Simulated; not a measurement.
**CP (doublet): wave-function methods side by side at distance C1–P2 = 1.390 Å, 6-31G**

How much of the correlation energy of CP (doublet) does each wave-function method recover here?

The runs use an electronic-structure code, Gaussian basis; 6-31G, core rule «outside noble gas», up to 6 orbitals frozen.

Plan: UHF; CCSD(T) on ROHF; CCSD(T) on UHF; BCCD(T) on ROHF; CISD; CCSDT(Q) on ROHF; CCSDT(Q) on UHF; CISDTQ; CCSDTQ on ROHF; CCSDTQ on UHF; CASSCF and MRCISD+Q, 3 electrons in 3 orbitals; CASSCF and NEVPT2, 3 electrons in 3 orbitals; CASSCF and MRCISD+Q, 9 electrons in 8 orbitals; CASSCF and NEVPT2, 9 electrons in 8 orbitals; Full CI.

26 further runs of the same task are left out: 10 for a known fault of the program, 13 that didn't finish, 3 set aside as unsound or not needed.

## Step 1: The system

The geometry derives from a PBE0/def2-TZVP stationary point (not a proven minimum). One bond is set to the value named and the two fragments are kept rigid.

2 atoms, charge 0, spin multiplicity 2.

Atoms are counted from 1 here; the program's logs count them from 0.

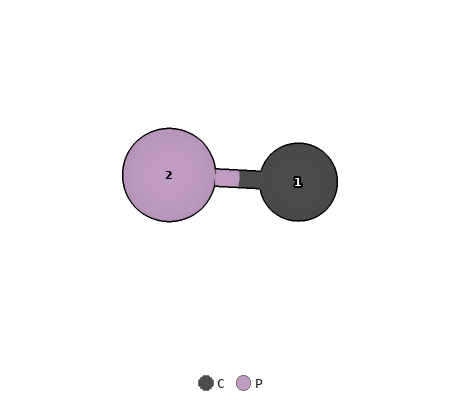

The structure; carbon dark grey, phosphorus pink; atoms are numbered from 1 in the order of the file.

In the tables R marks a restricted open-shell determinant and U an unrestricted one; 'pair' is the active space of 3 electrons in 3 orbitals; 'valence' is the active space of 9 electrons in 8 orbitals; energies count from the table's Hartree-Fock row.

## Step 2: UHF

The input, in.yaml:

```yaml
crystal:
  periodic: [false, false, false]
  atoms:
    - {symbol: C, position_ang: [0.000000, 0.000000, 0.000000]}
    - {symbol: P, position_ang: [0.000000, 0.000000, 1.390000]}
basis:
  gaussian: {orbitals: 6-31G}
magnetization: {spin_polarized: true, initial_magnetization: 1}
hamiltonian: {xc: hf}
output: {orbitals: {seedname: orbitals}}
```

On the command line:

```sh
> dft run in.yaml --threads 1 --pin off --events-out ev --progress --plain --max-ram 2393MiB
```

Output:

```text
Functional definition: HF
  name "HF"
  cite "Fock, Z. Phys. 61, 126 (1930) doi:10.1007/BF01340294"
  parent pbe
  exchange = exact_x
  correlation = 0
267 factors; integrals over basis functions are off by at most 1.0e-4 eV
mean field evaluation 1: about -10293.8509 eV, gradient 9.1e0 eV
mean field evaluation 2: about -10293.8586 eV, gradient 9.1e0 eV
mean field evaluation 4: about -10294.8758 eV, gradient 2.8e0 eV
mean field evaluation 8: about -10295.4801 eV, gradient 8.0e-1 eV
mean field evaluation 16: about -10295.5479 eV, gradient 2.4e-5 eV
mean field evaluation 32: about -10292.0251 eV, gradient 5.9e0 eV
mean field -10295.54786043 eV, -378.3544052977 hartree, gradient 2.4e-5 eV, S^2 1.216598; 1 other end points of the search recorded, 0 dependent functions left out
reference -10295.54786043 eV, -378.3544052977 hartree; 11, 10 occupied and 11, 12 virtual orbitals, 267 factors
Total energy: -10295.54786043 eV, -378.3544052977 hartree
```

Run time: 0.18 s. Hardware: 1 thread of AMD EPYC 9B14, shared host.

From the report: ⟨S²⟩ of the determinant 1.217 (pure doublet: 0.75).

## Step 3: CCSD(T) on ROHF

The input, in.yaml:

```yaml
crystal:
  periodic: [false, false, false]
  atoms:
    - {symbol: C, position_ang: [0.000000, 0.000000, 0.000000]}
    - {symbol: P, position_ang: [0.000000, 0.000000, 1.390000]}
basis:
  gaussian: {orbitals: 6-31G}
magnetization: {spin_polarized: false, initial_magnetization: 1}
correlation: {method: ccsd_t, electrons: outside_noble_gas}
```

Same command.

Output:

```text
Functional definition: HF
  name "HF"
  cite "Fock, Z. Phys. 61, 126 (1930) doi:10.1007/BF01340294"
  parent pbe
  exchange = exact_x
  correlation = 0
267 factors; integrals over basis functions are off by at most 1.0e-4 eV
mean field evaluation 1: about -10293.8050 eV, gradient 1.1e1 eV
mean field evaluation 2: about -10293.8125 eV, gradient 1.1e1 eV
mean field evaluation 4: about -10294.8760 eV, gradient 3.2e0 eV
mean field evaluation 8: about -10295.0694 eV, gradient 9.3e-2 eV
mean field evaluation 16: about -10295.0452 eV, gradient 1.4e0 eV
mean field evaluation 32: about -10295.0617 eV, gradient 9.7e-1 eV
mean field evaluation 64: about -10289.4621 eV, gradient 1.8e-2 eV
mean field evaluation 96: about -10295.0695 eV, gradient 1.8e-2 eV
mean field evaluation 128: about -10288.5051 eV, gradient 1.9e-2 eV
mean field -10295.06950807 eV, -378.3368261729 hartree, gradient 8.9e-7 eV, S^2 0.750000; 4 other end points of the search recorded, 0 dependent functions left out
mean field evaluation 160: about -10295.5478 eV, gradient 1.8e-2 eV
determinant -10295.06950807 eV, -378.3368261729 hartree, with singles and doubles -10299.23882712 eV, -378.4900458219 hartree
determinant -10293.16195692 eV, -378.2667249611 hartree, with singles and doubles -10296.60848754 eV, -378.3933826251 hartree
6 core orbitals not correlated: weight in the atoms' cores, before any rotation towards them, 1.000 or more for the frozen orbitals, at most 0.000 for the correlated occupied ones
reference -10295.06950807 eV, -378.3368261729 hartree; 5, 4 occupied and 11, 12 virtual orbitals, 267 factors
second order -3.78212297 eV of doubles, -0.04788801 eV of singles
cycle   1  -4.16962611 eV  change   -3.1e-4 eV  update   2.5e-3
cycle   2  -4.17248548 eV  change   -2.9e-3 eV  update   1.9e-3
cycle   3  -4.17213937 eV  change    3.5e-4 eV  update   5.7e-4
cycle   4  -4.17295981 eV  change   -8.2e-4 eV  update   2.8e-4
cycle   5  -4.17355352 eV  change   -5.9e-4 eV  update   1.2e-4
cycle   6  -4.17368356 eV  change   -1.3e-4 eV  update   5.6e-5
cycle   7  -4.17368228 eV  change    1.3e-6 eV  update   3.2e-5
cycle   8  -4.17368123 eV  change    1.0e-6 eV  update   1.0e-5
cycle   9  -4.17367118 eV  change    1.0e-5 eV  update   4.1e-6
cycle  10  -4.17367012 eV  change    1.1e-6 eV  update   1.8e-6
perturbative correction -0.13673362 eV, -0.0050248680 hartree
Total energy: -10299.37991182 eV, -378.4952305889 hartree
```

Wall time 0.63 s (1 thread of AMD EPYC 9B14, shared host).

From the report: correlation -4.3104 eV; T1 0.036; largest double amplitude 0.12.

## Step 4: CCSD(T) on UHF

Edit in.yaml of step 3 so:

```diff
@@ -7,3 +7,3 @@
   gaussian: {orbitals: 6-31G}
-magnetization: {spin_polarized: false, initial_magnetization: 1}
+magnetization: {spin_polarized: true, initial_magnetization: 1}
 correlation: {method: ccsd_t, electrons: outside_noble_gas}
```

Launched as before.

Output:

```text
Functional definition: HF
  name "HF"
  cite "Fock, Z. Phys. 61, 126 (1930) doi:10.1007/BF01340294"
  parent pbe
  exchange = exact_x
  correlation = 0
267 factors; integrals over basis functions are off by at most 1.0e-4 eV
mean field evaluation 1: about -10293.8509 eV, gradient 9.1e0 eV
mean field evaluation 2: about -10293.8586 eV, gradient 9.1e0 eV
mean field evaluation 4: about -10294.8758 eV, gradient 2.8e0 eV
mean field evaluation 8: about -10295.4801 eV, gradient 8.0e-1 eV
mean field evaluation 16: about -10295.5479 eV, gradient 1.4e-6 eV
mean field evaluation 32: about -10293.1755 eV, gradient 1.5e-1 eV
mean field evaluation 64: about -10293.1566 eV, gradient 1.1e0 eV
mean field evaluation 96: about -10293.0248 eV, gradient 1.6e0 eV
mean field evaluation 128: about -10293.1775 eV, gradient 6.2e-2 eV
mean field evaluation 160: about -10295.5479 eV, gradient 5.2e-2 eV
mean field evaluation 192: about -10288.5915 eV, gradient 7.4e-1 eV
mean field -10295.54786043 eV, -378.3544052977 hartree, gradient 1.4e-6 eV, S^2 1.216597; 5 other end points of the search recorded, 0 dependent functions left out
determinant -10295.54786043 eV, -378.3544052977 hartree, with singles and doubles -10299.24077202 eV, -378.4901172958 hartree
determinant -10293.17638709 eV, -378.2672552602 hartree, with singles and doubles -10296.60899596 eV, -378.3934013092 hartree
6 core orbitals not correlated: weight in the atoms' cores, before any rotation towards them, 1.000 or more for the frozen orbitals, at most 0.000 for the correlated occupied ones
reference -10295.54786043 eV, -378.3544052977 hartree; 5, 4 occupied and 11, 12 virtual orbitals, 267 factors
second order -2.79969969 eV of doubles, -0.00000000 eV of singles
cycle   1  -3.69624779 eV  change   -3.3e-3 eV  update   3.8e-3
cycle   2  -3.70153074 eV  change   -5.3e-3 eV  update   2.9e-3
cycle   3  -3.70306092 eV  change   -1.5e-3 eV  update   8.3e-4
cycle   4  -3.70529507 eV  change   -2.2e-3 eV  update   5.0e-4
cycle   5  -3.70734975 eV  change   -2.1e-3 eV  update   2.5e-4
cycle   6  -3.70756056 eV  change   -2.1e-4 eV  update   7.4e-5
cycle   7  -3.70755547 eV  change    5.1e-6 eV  update   2.3e-5
cycle   8  -3.70753888 eV  change    1.7e-5 eV  update   7.3e-6
cycle   9  -3.70752933 eV  change    9.6e-6 eV  update   4.2e-6
cycle  10  -3.70752402 eV  change    5.3e-6 eV  update   2.3e-6
perturbative correction -0.11005342 eV, -0.0040443887 hartree
Total energy: -10299.36543787 eV, -378.4946986812 hartree
```

Run time: 0.57 s. Hardware: 1 thread of AMD EPYC 9B14, shared host.

From the report: ⟨S²⟩ of the determinant 1.217 (pure doublet: 0.75); correlation -3.8176 eV; T1 0.076; largest double amplitude 0.12.

## Step 5: BCCD(T) on ROHF

The input, in.yaml:

```yaml
crystal:
  periodic: [false, false, false]
  atoms:
    - {symbol: C, position_ang: [0.000000, 0.000000, 0.000000]}
    - {symbol: P, position_ang: [0.000000, 0.000000, 1.390000]}
basis:
  gaussian: {orbitals: 6-31G}
magnetization: {spin_polarized: false, initial_magnetization: 1}
correlation: {method: bccd_t, electrons: outside_noble_gas}
```

Same command.

Output:

```text
Functional definition: HF
  name "HF"
  cite "Fock, Z. Phys. 61, 126 (1930) doi:10.1007/BF01340294"
  parent pbe
  exchange = exact_x
  correlation = 0
267 factors; integrals over basis functions are off by at most 1.0e-4 eV
mean field evaluation 1: about -10293.8050 eV, gradient 1.1e1 eV
mean field evaluation 2: about -10293.8125 eV, gradient 1.1e1 eV
mean field evaluation 4: about -10294.8760 eV, gradient 3.2e0 eV
mean field evaluation 8: about -10295.0694 eV, gradient 9.3e-2 eV
mean field evaluation 16: about -10295.0452 eV, gradient 1.4e0 eV
mean field evaluation 32: about -10295.0617 eV, gradient 9.7e-1 eV
mean field evaluation 64: about -10289.4621 eV, gradient 1.8e-2 eV
mean field evaluation 96: about -10295.0695 eV, gradient 1.8e-2 eV
mean field evaluation 128: about -10288.5051 eV, gradient 1.9e-2 eV
mean field -10295.06950807 eV, -378.3368261729 hartree, gradient 8.9e-7 eV, S^2 0.750000; 4 other end points of the search recorded, 0 dependent functions left out
mean field evaluation 160: about -10295.5478 eV, gradient 1.8e-2 eV
determinant -10295.06950807 eV, -378.3368261729 hartree, with singles and doubles -10299.23882712 eV, -378.4900458219 hartree
determinant -10293.16195692 eV, -378.2667249611 hartree, with singles and doubles -10296.60848754 eV, -378.3933826251 hartree
6 core orbitals not correlated: weight in the atoms' cores, before any rotation towards them, 1.000 or more for the frozen orbitals, at most 0.000 for the correlated occupied ones
reference -10295.06950807 eV, -378.3368261729 hartree; 5, 4 occupied and 11, 12 virtual orbitals, 267 factors
second order -3.78212297 eV of doubles, -0.04788801 eV of singles
cycle   1  -4.14121179 eV  change    2.8e-2 eV  update   1.3e-2
cycle   2  -4.14514700 eV  change   -3.9e-3 eV  update   6.2e-3
cycle   3  -4.14916259 eV  change   -4.0e-3 eV  update   2.9e-3
cycle   4  -4.14710761 eV  change    2.1e-3 eV  update   1.6e-3
cycle   5  -4.14792752 eV  change   -8.2e-4 eV  update   6.2e-4
cycle   6  -4.14809160 eV  change   -1.6e-4 eV  update   2.6e-4
cycle   7  -4.14817311 eV  change   -8.2e-5 eV  update   1.4e-4
cycle   8  -4.14820653 eV  change   -3.3e-5 eV  update   6.3e-5
cycle   9  -4.14819830 eV  change    8.2e-6 eV  update   1.8e-5
cycle  10  -4.14819406 eV  change    4.2e-6 eV  update   4.2e-6
perturbative correction -0.16107913 eV, -0.0059195488 hartree
Total energy: -10299.37878126 eV, -378.4951890416 hartree
```

Wall time 0.66 s (1 thread of AMD EPYC 9B14, shared host).

From the report: correlation -4.3093 eV; largest double amplitude 0.11.

## Step 6: CISD

Edit in.yaml of step 5 so:

```diff
@@ -8,2 +8,2 @@
 magnetization: {spin_polarized: false, initial_magnetization: 1}
-correlation: {method: bccd_t, electrons: outside_noble_gas}
+correlation: {active_space: {ras: {orbitals: [4, 1, 11], electrons: 9, max_holes: 2, max_particles: 2}, fixed_orbitals: true}}
```

The command is unchanged.

Output:

```text
Functional definition: HF
  name "HF"
  cite "Fock, Z. Phys. 61, 126 (1930) doi:10.1007/BF01340294"
  parent pbe
  exchange = exact_x
  correlation = 0
267 factors; integrals over basis functions are off by at most 1.0e-4 eV
mean field evaluation 1: about -10293.8050 eV, gradient 1.1e1 eV
mean field evaluation 2: about -10293.8125 eV, gradient 1.1e1 eV
mean field evaluation 4: about -10294.8760 eV, gradient 3.2e0 eV
mean field evaluation 8: about -10295.0694 eV, gradient 9.3e-2 eV
mean field evaluation 16: about -10293.1619 eV, gradient 3.3e-2 eV
mean field evaluation 32: about -10291.8242 eV, gradient 3.0e1 eV
mean field -10295.06950807 eV, -378.3368261729 hartree, gradient 8.9e-7 eV, S^2 0.750000; 4 other end points of the search recorded, 0 dependent functions left out
reference -10295.06950807 eV, -378.3368261729 hartree; 11, 10 occupied and 11, 12 virtual orbitals, 267 factors
state -10298.93977459 eV, -378.4790558441 hartree
Total energy: -10298.93977459 eV, -378.4790558441 hartree
```

It took 0.42 s on 1 thread of AMD EPYC 9B14, shared host.

From the report: 1,454 determinants.

## Step 7: CCSDT(Q) on ROHF

Edit in.yaml of step 6 so:

```diff
@@ -8,2 +8,2 @@
 magnetization: {spin_polarized: false, initial_magnetization: 1}
-correlation: {active_space: {ras: {orbitals: [4, 1, 11], electrons: 9, max_holes: 2, max_particles: 2}, fixed_orbitals: true}}
+correlation: {method: ccsdt_q, electrons: outside_noble_gas}
```

Launched as before.

Output:

```text
Functional definition: HF
  name "HF"
  cite "Fock, Z. Phys. 61, 126 (1930) doi:10.1007/BF01340294"
  parent pbe
  exchange = exact_x
  correlation = 0
455 factors; integrals over basis functions are off by at most 4.5e-8 eV
mean field evaluation 1: about -10293.8050 eV, gradient 1.1e1 eV
mean field evaluation 2: about -10293.8126 eV, gradient 1.1e1 eV
mean field evaluation 4: about -10294.8762 eV, gradient 3.2e0 eV
mean field evaluation 8: about -10295.0696 eV, gradient 9.3e-2 eV
mean field evaluation 16: about -10295.0452 eV, gradient 1.4e0 eV
mean field evaluation 32: about -10295.0619 eV, gradient 9.7e-1 eV
mean field evaluation 64: about -10289.4622 eV, gradient 1.8e-2 eV
mean field evaluation 96: about -10295.0696 eV, gradient 1.8e-2 eV
mean field evaluation 128: about -10288.5053 eV, gradient 1.9e-2 eV
mean field -10295.06963479 eV, -378.3368308298 hartree, gradient 8.8e-7 eV, S^2 0.750000; 4 other end points of the search recorded, 0 dependent functions left out
mean field evaluation 160: about -10295.5480 eV, gradient 1.8e-2 eV
determinant -10295.06963479 eV, -378.3368308298 hartree, with singles and doubles -10299.23894136 eV, -378.4900500200 hartree
determinant -10293.16206899 eV, -378.2667290797 hartree, with singles and doubles -10296.60859992 eV, -378.3933867550 hartree
6 core orbitals not correlated: weight in the atoms' cores, before any rotation towards them, 1.000 or more for the frozen orbitals, at most 0.000 for the correlated occupied ones
reference -10295.06963479 eV, -378.3368308298 hartree; 5, 4 occupied and 11, 12 virtual orbitals, 455 factors
second order -3.78214052 eV of doubles, -0.04788810 eV of singles
cycle   1  -3.81486868 eV  change    1.8e-2 eV  update   9.4e-2
cycle   2  -4.09411131 eV  change   -2.8e-1 eV  update   4.7e-2
cycle   3  -4.29402628 eV  change   -2.0e-1 eV  update   3.1e-2
cycle   4  -4.30631734 eV  change   -1.2e-2 eV  update   1.3e-2
cycle   5  -4.31398087 eV  change   -7.7e-3 eV  update   8.0e-3
cycle   6  -4.31663767 eV  change   -2.7e-3 eV  update   4.1e-3
cycle   7  -4.32509469 eV  change   -8.5e-3 eV  update   2.7e-3
cycle   8  -4.32589834 eV  change   -8.0e-4 eV  update   9.9e-4
cycle   9  -4.32631561 eV  change   -4.2e-4 eV  update   4.9e-4
cycle  10  -4.32644346 eV  change   -1.3e-4 eV  update   2.9e-4
cycle  11  -4.32654602 eV  change   -1.0e-4 eV  update   1.3e-4
cycle  12  -4.32656058 eV  change   -1.5e-5 eV  update   6.4e-5
cycle  13  -4.32654087 eV  change    2.0e-5 eV  update   2.3e-5
cycle  14  -4.32652246 eV  change    1.8e-5 eV  update   8.9e-6
cycle  15  -4.32651574 eV  change    6.7e-6 eV  update   3.3e-6
cycle  16  -4.32651535 eV  change    3.9e-7 eV  update   1.1e-6
cycle  17  -4.32651465 eV  change    7.0e-7 eV  update   5.2e-7
cycle  18  -4.32651447 eV  change    1.8e-7 eV  update   2.3e-7
perturbative correction -0.02857317 eV, -0.0010500447 hartree
Total energy: -10299.42472244 eV, -378.4968773488 hartree
```

Wall time 3.1 s (1 thread of AMD EPYC 9B14, shared host).

From the report: correlation -4.3551 eV; T1 0.034; largest double amplitude 0.12.

## Step 8: CCSDT(Q) on UHF

Edit in.yaml of step 7 so:

```diff
@@ -7,3 +7,3 @@
   gaussian: {orbitals: 6-31G}
-magnetization: {spin_polarized: false, initial_magnetization: 1}
+magnetization: {spin_polarized: true, initial_magnetization: 1}
 correlation: {method: ccsdt_q, electrons: outside_noble_gas}
```

Launched as before.

Output:

```text
Functional definition: HF
  name "HF"
  cite "Fock, Z. Phys. 61, 126 (1930) doi:10.1007/BF01340294"
  parent pbe
  exchange = exact_x
  correlation = 0
455 factors; integrals over basis functions are off by at most 4.5e-8 eV
mean field evaluation 1: about -10293.8509 eV, gradient 9.1e0 eV
mean field evaluation 2: about -10293.8587 eV, gradient 9.1e0 eV
mean field evaluation 4: about -10294.8760 eV, gradient 2.8e0 eV
mean field evaluation 8: about -10295.4802 eV, gradient 8.0e-1 eV
mean field evaluation 16: about -10295.5480 eV, gradient 1.4e-6 eV
mean field evaluation 32: about -10293.1756 eV, gradient 1.5e-1 eV
mean field evaluation 64: about -10293.1567 eV, gradient 1.1e0 eV
mean field evaluation 96: about -10285.3441 eV, gradient 9.8e0 eV
mean field evaluation 128: about -10289.6460 eV, gradient 7.5e-2 eV
mean field evaluation 160: about -10293.1669 eV, gradient 4.7e-2 eV
mean field evaluation 192: about -10288.4138 eV, gradient 2.8e0 eV
mean field -10295.54797997 eV, -378.3544096910 hartree, gradient 1.4e-6 eV, S^2 1.216589; 5 other end points of the search recorded, 0 dependent functions left out
determinant -10295.54797997 eV, -378.3544096910 hartree, with singles and doubles -10299.24088618 eV, -378.4901214910 hartree
determinant -10293.17649921 eV, -378.2672593803 hartree, with singles and doubles -10296.60910836 eV, -378.3934054400 hartree
6 core orbitals not correlated: weight in the atoms' cores, before any rotation towards them, 1.000 or more for the frozen orbitals, at most 0.000 for the correlated occupied ones
reference -10295.54797997 eV, -378.3544096910 hartree; 5, 4 occupied and 11, 12 virtual orbitals, 455 factors
second order -2.79972455 eV of doubles, -0.00000000 eV of singles
cycle   1  -2.99837891 eV  change   -2.0e-1 eV  update   1.0e-1
cycle   2  -3.39840310 eV  change   -4.0e-1 eV  update   6.2e-2
cycle   3  -3.75963323 eV  change   -3.6e-1 eV  update   4.8e-2
cycle   4  -3.80412516 eV  change   -4.4e-2 eV  update   2.1e-2
cycle   5  -3.81818597 eV  change   -1.4e-2 eV  update   1.1e-2
cycle   6  -3.83866970 eV  change   -2.0e-2 eV  update   5.6e-3
cycle   7  -3.84198331 eV  change   -3.3e-3 eV  update   2.9e-3
cycle   8  -3.84374533 eV  change   -1.8e-3 eV  update   1.4e-3
cycle   9  -3.84806278 eV  change   -4.3e-3 eV  update   7.4e-4
cycle  10  -3.84658083 eV  change    1.5e-3 eV  update   4.7e-4
cycle  11  -3.84708298 eV  change   -5.0e-4 eV  update   2.3e-4
cycle  12  -3.84693406 eV  change    1.5e-4 eV  update   8.7e-5
cycle  13  -3.84694562 eV  change   -1.2e-5 eV  update   3.9e-5
cycle  14  -3.84696570 eV  change   -2.0e-5 eV  update   1.6e-5
cycle  15  -3.84696557 eV  change    1.3e-7 eV  update   7.8e-6
cycle  16  -3.84695291 eV  change    1.3e-5 eV  update   4.1e-6
cycle  17  -3.84695228 eV  change    6.3e-7 eV  update   1.7e-6
cycle  18  -3.84695088 eV  change    1.4e-6 eV  update   8.0e-7
cycle  19  -3.84695087 eV  change    4.6e-9 eV  update   3.7e-7
perturbative correction -0.02517953 eV, -0.0009253307 hartree
Total energy: -10299.42011038 eV, -378.4967078587 hartree
```

It took 2.9 s on 1 thread of AMD EPYC 9B14, shared host.

From the report: ⟨S²⟩ of the determinant 1.217 (pure doublet: 0.75); correlation -3.8721 eV; T1 0.077; largest double amplitude 0.12.

## Step 9: CISDTQ

The input, in.yaml:

```yaml
crystal:
  periodic: [false, false, false]
  atoms:
    - {symbol: C, position_ang: [0.000000, 0.000000, 0.000000]}
    - {symbol: P, position_ang: [0.000000, 0.000000, 1.390000]}
basis:
  gaussian: {orbitals: 6-31G}
magnetization: {spin_polarized: false, initial_magnetization: 1}
correlation: {active_space: {ras: {orbitals: [4, 1, 11], electrons: 9, max_holes: 4, max_particles: 4}, fixed_orbitals: true}}
```

Launched as before.

Output:

```text
Functional definition: HF
  name "HF"
  cite "Fock, Z. Phys. 61, 126 (1930) doi:10.1007/BF01340294"
  parent pbe
  exchange = exact_x
  correlation = 0
267 factors; integrals over basis functions are off by at most 1.0e-4 eV
mean field evaluation 1: about -10293.8050 eV, gradient 1.1e1 eV
mean field evaluation 2: about -10293.8125 eV, gradient 1.1e1 eV
mean field evaluation 4: about -10294.8760 eV, gradient 3.2e0 eV
mean field evaluation 8: about -10295.0694 eV, gradient 9.3e-2 eV
mean field evaluation 16: about -10293.1619 eV, gradient 3.3e-2 eV
mean field evaluation 32: about -10291.8242 eV, gradient 3.0e1 eV
mean field -10295.06950807 eV, -378.3368261729 hartree, gradient 8.9e-7 eV, S^2 0.750000; 4 other end points of the search recorded, 0 dependent functions left out
reference -10295.06950807 eV, -378.3368261729 hartree; 11, 10 occupied and 11, 12 virtual orbitals, 267 factors
state -10299.40124813 eV, -378.4960146840 hartree
Total energy: -10299.40124813 eV, -378.4960146840 hartree
```

Run time: 2.5 s. Hardware: 1 thread of AMD EPYC 9B14, shared host.

From the report: 130,958 determinants.

[end of part 1 of 2]
